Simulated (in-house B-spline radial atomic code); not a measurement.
**U³⁹⁺: RPA and G0W0 on different mean-field starts**

Aim: see how far the highest quasi-particle level and the RPA correlation energy of U³⁹⁺ depend on the orbitals that they are built on.

Program: an in-house B-spline radial atomic code, version 1. Level of theory: RPA, second order, AC-SOSEX and G0W0 (contour deformation) on a scalar-relativistic mean field, all electrons; no spin-orbit coupling, Breit or QED terms, no two-electron picture change. These are calculated values, not measurements, unless marked.

### Step 1. The atom as given

| Item | Value |
| --- | --- |
| element | uranium (Z = 92) |
| charge | +39 |
| electrons | 53 |
| configuration | [Kr] 4d10 4f7 |
| Hamiltonian | scalar-relativistic (spin-free one-electron X2C), finite nucleus |
| starts | Hartree-Fock, PBE, CAM-B3LYP, TPSS, SCAN |

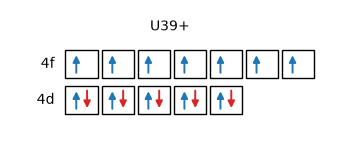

Outer shells as boxes.

### Step 2. Hartree-Fock start

Settings of the run:

```ini
Z = 92
electrons = 53.0
configuration = [Kr] 4d10 4f7
hamiltonian = x2c
method = hf
lmax = 9
rms_radius = 5.8571
spin_polarised = True
box_radius = 2.51
intervals = 60
```

Launch:

```
python run_gw.py task.json out
```

The settings of every run stand in task.json; they run in order.

Main fields of the result record, rounded:

```text
{
  "status": "converged",
  "energies [hartree]": {
    "mean_field": -27122.3279,
    "exx_total": -27122.3279,
    "exchange": -420.8501953,
    "rpa": -4.7395442,
    "rpa_summed": -4.6244364,
    "direct_second_order": -4.9924345,
    "second_order_exchange": 1.3729833,
    "sosex": 1.3390453
  },
  "rpa_by_multipole [hartree]": [-0.948965, -1.64795, -0.775015, -0.538897, -0.305541, -0.199574, -0.109181, -0.0598434, -0.0260407, -0.00995296, -0.00286229, -0.000583718, -3.47243e-05],
  "polarisability [bohr^3: independent particles, RPA]": [0.0261035, 0.0213322],
  "gap [hartree]": 13.17859,
  "levels [hartree]": [
    {"name": "4f up", "occ": 1, "e": -65.33935, "sx": -6.324556, "vxc": -6.324556, "sc": 0.05975217, "z": 0.9942689, "qp": -65.28612, "tail": -0.006522446},
    {"name": "4d down", "occ": 1, "e": -77.09584, "sx": -5.679161, "vxc": -5.679161, "sc": -0.002300198, "z": 0.9938474, "qp": -77.10359, "tail": -0.005442277},
    {"name": "4d up", "occ": 1, "e": -78.4396, "sx": -7.069531, "vxc": -7.069531, "sc": 0.4034524, "z": 0.9332287, "qp": -78.04126, "tail": -0.005106656},
    {"name": "4f down", "occ": 0, "e": -61.708, "sx": -2.63346, "vxc": -2.63346, "sc": -0.2247638, "z": 0.9944689, "qp": -61.93957, "tail": -0.00680649}
  ]
}
```

It took 6.5 s on 1 thread of Arm Neoverse N1, shared host; peak memory 0.16 GiB.

In the record, exx_total is the Hartree-Fock functional on the start's orbitals, rpa_summed the RPA energy up to lmax and rpa the same with the tail beyond it, gap the smallest same-spin excitation energy of the start. For a level, e is the start's value, sx and sc the exchange and correlation self-energies, vxc the start's own term, z the quasi-particle weight, and qp = e + sx − vxc + sc + tail. Deeper levels of weight under 0.85 meet poles of the self-energy and are not shown.

Highest level 4f↑: -1777.97 eV in the start, -1776.53 eV after G0W0, weight 0.99.

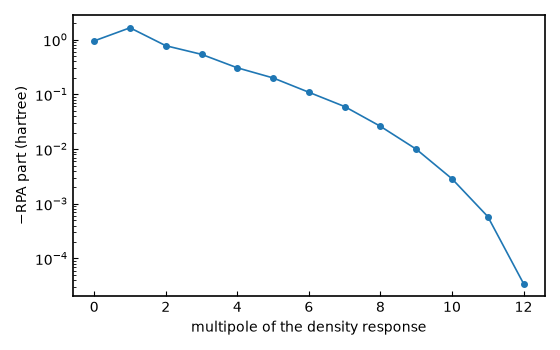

Parts of the RPA correlation energy by multipole, for this run.

### Step 3. PBE start

The settings differ from step 2 so:

```diff
@@ -4,3 +4,3 @@
 hamiltonian = x2c
-method = hf
+method = pbe,pbe
 lmax = 9
```

Result record:

```text
{
  "status": "converged",
  "energies [hartree]": {
    "mean_field": -27127.67647,
    "exx_total": -27122.28428,
    "exchange": -420.752332,
    "rpa": -4.9064152,
    "rpa_summed": -4.7900897,
    "direct_second_order": -5.1927102,
    "second_order_exchange": 1.4223844,
    "sosex": 1.3838773
  },
  "rpa_by_multipole [hartree]": [-0.988755, -1.71595, -0.800033, -0.55567, -0.313378, -0.204515, -0.111138, -0.0607253, -0.0263536, -0.0100571, -0.00289007, -0.000588964, -3.50302e-05],
  "polarisability [bohr^3: independent particles, RPA]": [0.0297453, 0.023644],
  "gap [hartree]": 10.61592,
  "levels [hartree]": [
    {"name": "4f up", "occ": 1, "e": -63.8395, "sx": -6.323735, "vxc": -4.8176, "sc": 0.07682926, "z": 0.9929371, "qp": -65.27539, "tail": -0.006585909},
    {"name": "4d down", "occ": 1, "e": -75.81225, "sx": -5.699573, "vxc": -4.40532, "sc": 0.007648013, "z": 0.9923977, "qp": -77.10435, "tail": -0.005492232},
    {"name": "4f down", "occ": 0, "e": -63.23632, "sx": -2.670117, "vxc": -4.199466, "sc": -0.2469815, "z": 0.9931687, "qp": -61.96086, "tail": -0.006916116}
  ]
}
```

Run time: 6.7 s. Hardware: 1 thread of Arm Neoverse N1, shared host; peak memory 0.16 GiB.

Highest level 4f↑: -1737.16 eV in the start, -1776.23 eV after G0W0, weight 0.99.

### Step 4. CAM-B3LYP start

The settings differ from step 3 so:

```diff
@@ -4,3 +4,3 @@
 hamiltonian = x2c
-method = pbe,pbe
+method = camb3lyp
 lmax = 9
```

Result record:

```text
{
  "status": "converged",
  "energies [hartree]": {
    "mean_field": -27128.79139,
    "exx_total": -27122.29669,
    "exchange": -420.7776772,
    "rpa": -4.8672836,
    "rpa_summed": -4.7512503,
    "direct_second_order": -5.1450451,
    "second_order_exchange": 1.4105231,
    "sosex": 1.3731944
  },
  "rpa_by_multipole [hartree]": [-0.980218, -1.69921, -0.794228, -0.551701, -0.311557, -0.203329, -0.110678, -0.0605154, -0.0262795, -0.0100323, -0.00288331, -0.000587647, -3.4947e-05],
  "polarisability [bohr^3: independent particles, RPA]": [0.0287296, 0.0230206],
  "gap [hartree]": 11.23606,
  "levels [hartree]": [
    {"name": "4f up", "occ": 1, "e": -64.21406, "sx": -6.323594, "vxc": -5.192981, "sc": 0.07231881, "z": 0.9933012, "qp": -65.27892, "tail": -0.006570482},
    {"name": "4d down", "occ": 1, "e": -76.1466, "sx": -5.69595, "vxc": -4.737927, "sc": 0.00506419, "z": 0.9927967, "qp": -77.10504, "tail": -0.005479532},
    {"name": "4f down", "occ": 0, "e": -62.87171, "sx": -2.663463, "vxc": -3.826152, "sc": -0.2419373, "z": 0.993514, "qp": -61.95785, "tail": -0.006892074}
  ]
}
```

Run time: 7.4 s. Hardware: 1 thread of Arm Neoverse N1, shared host; peak memory 0.17 GiB.

The 4f↑ level moves from -1747.35 to -1776.33 eV (weight 0.99).

### Step 5. TPSS start

The settings differ from step 4 so:

```diff
@@ -4,3 +4,3 @@
 hamiltonian = x2c
-method = camb3lyp
+method = tpss,tpss
 lmax = 9
```

Result record:

```text
{
  "status": "converged",
  "energies [hartree]": {
    "mean_field": -27126.7203,
    "exx_total": -27122.30017,
    "exchange": -420.7568113,
    "rpa": -4.8989967,
    "rpa_summed": -4.7828281,
    "direct_second_order": -5.1839872,
    "second_order_exchange": 1.4202009,
    "sosex": 1.381876
  },
  "rpa_by_multipole [hartree]": [-0.985974, -1.71402, -0.799063, -0.555005, -0.312988, -0.204259, -0.110996, -0.0606473, -0.0263195, -0.0100438, -0.0028861, -0.000588154, -3.49889e-05],
  "polarisability [bohr^3: independent particles, RPA]": [0.0296524, 0.0235812],
  "gap [hartree]": 10.67877,
  "levels [hartree]": [
    {"name": "4f up", "occ": 1, "e": -63.83076, "sx": -6.323186, "vxc": -4.805015, "sc": 0.07648573, "z": 0.9929735, "qp": -65.27902, "tail": -0.006576422},
    {"name": "4d down", "occ": 1, "e": -75.81791, "sx": -5.697566, "vxc": -4.406021, "sc": 0.007407937, "z": 0.9924467, "qp": -77.10752, "tail": -0.005481408},
    {"name": "4f down", "occ": 0, "e": -63.18954, "sx": -2.668712, "vxc": -4.147443, "sc": -0.2457874, "z": 0.9932192, "qp": -61.9635, "tail": -0.006902499}
  ]
}
```

Wall time 5.6 s (1 thread of Arm Neoverse N1, shared host); peak memory 0.17 GiB.

G0W0 moves 4f↑ down by 39.4 eV, to -1776.33 eV.

### Step 6. SCAN start

The settings differ from step 5 so:

```diff
@@ -4,3 +4,3 @@
 hamiltonian = x2c
-method = tpss,tpss
+method = scan,scan
 lmax = 9
```

Result record:

```text
{
  "status": "converged",
  "energies [hartree]": {
    "mean_field": -27128.3009,
    "exx_total": -27122.30416,
    "exchange": -420.818545,
    "rpa": -4.8735255,
    "rpa_summed": -4.7580522,
    "direct_second_order": -5.1543874,
    "second_order_exchange": 1.4120757,
    "sosex": 1.374361
  },
  "rpa_by_multipole [hartree]": [-0.980188, -1.70612, -0.794995, -0.552058, -0.311276, -0.203104, -0.110366, -0.0603009, -0.0261695, -0.0099855, -0.00286862, -0.00058441, -3.47469e-05],
  "polarisability [bohr^3: independent particles, RPA]": [0.0292995, 0.0233381],
  "gap [hartree]": 10.90338,
  "levels [hartree]": [
    {"name": "4f up", "occ": 1, "e": -63.92959, "sx": -6.32635, "vxc": -4.914617, "sc": 0.07467876, "z": 0.9931393, "qp": -65.27318, "tail": -0.006533937},
    {"name": "4d down", "occ": 1, "e": -75.90335, "sx": -5.696825, "vxc": -4.499755, "sc": 0.006184705, "z": 0.9926151, "qp": -77.09968, "tail": -0.005439798},
    {"name": "4f down", "occ": 0, "e": -63.11712, "sx": -2.667997, "vxc": -4.083354, "sc": -0.2429987, "z": 0.9933664, "qp": -61.95161, "tail": -0.006851468}
  ]
}
```

Run time: 5.5 s. Hardware: 1 thread of Arm Neoverse N1, shared host; peak memory 0.17 GiB.

The 4f↑ level moves from -1739.61 to -1776.17 eV (weight 0.99).

### Step 7. All runs in one table

| start | level | mean field (eV) | G0W0 (eV) | weight | RPA (hartree) | RPA+SOSEX (hartree) | α, direct RPA (bohr³) | time | miss (eV) |
| --- | --- | --- | --- | --- | --- | --- | --- | --- | --- |
| Hartree-Fock | 4f↑ | -1777.97 | -1776.53 | 0.994 | -4.73954 | -3.40050 | 0.02133 | 6.5 s | +26.5 |
| PBE | 4f↑ | -1737.16 | -1776.23 | 0.993 | -4.90642 | -3.52254 | 0.02364 | 6.7 s | +26.2 |
| CAM-B3LYP | 4f↑ | -1747.35 | -1776.33 | 0.993 | -4.86728 | -3.49409 | 0.02302 | 7.4 s | +26.3 |
| TPSS | 4f↑ | -1736.92 | -1776.33 | 0.993 | -4.89900 | -3.51712 | 0.02358 | 5.6 s | +26.3 |
| SCAN | 4f↑ | -1739.61 | -1776.17 | 0.993 | -4.87353 | -3.49916 | 0.02334 | 5.5 s | +26.2 |

The miss is the G0W0 removal energy (the level with its sign changed) less the tabulated theoretical ionisation energy, 1750.0 ± 90 eV. Times are single runs on a shared host.

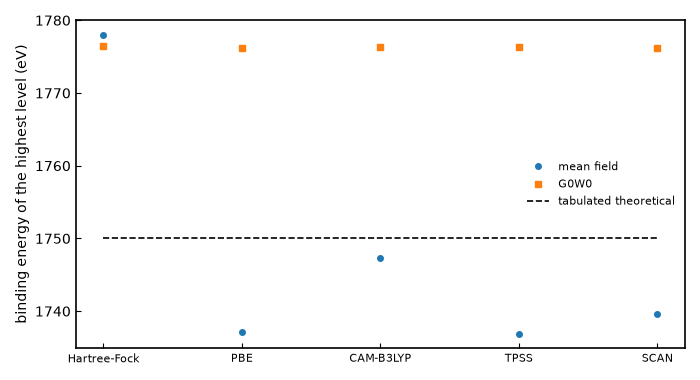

Binding energy of the highest occupied level, before and after G0W0, with the tabulated theoretical ionisation energy dashed.

### Step 8. Outcome

| quantity | value |
| --- | --- |
| highest level, mean field (range over the runs) | -1777.97 to -1736.92 eV |
| highest level, G0W0 (range over the runs) | -1776.53 to -1776.17 eV |
| RPA correlation energy | -4.906 to -4.740 hartree |
| RPA+SOSEX | -3.5225 to -3.4005 hartree |
| tabulated theoretical ionisation energy (4f shell) | 1750.0 ± 90 eV (NIST Atomic Spectra Database, ionization energies) |
| G0W0 removal energy less that value | +26.2 to +26.5 eV |

**Reading.** Across the starts the mean-field level varies by 41.1 eV and the G0W0 level by 0.35 eV (0.86 % as much). Starts without exact exchange bind the level too weakly, through self-interaction, and G0W0 pulls it down by 37 to 39 eV. The RPA energy is largest in size on PBE and smallest on Hartree-Fock, 3.4 % apart; over the runs it loosely follows the gap of the start, as smaller excitation energies give more correlation. All G0W0 removal energies agree with the tabulated theoretical ionisation energy, 1750.0 ± 90 eV, within its uncertainty. Read as a removal energy, the bare PBE level is off by -12.8 eV (-0.73 %) and the nearest bare level, CAM-B3LYP's, by -2.65 eV. Spin-orbit coupling, which splits the 4f shell strongly in so heavy an element, is left out.
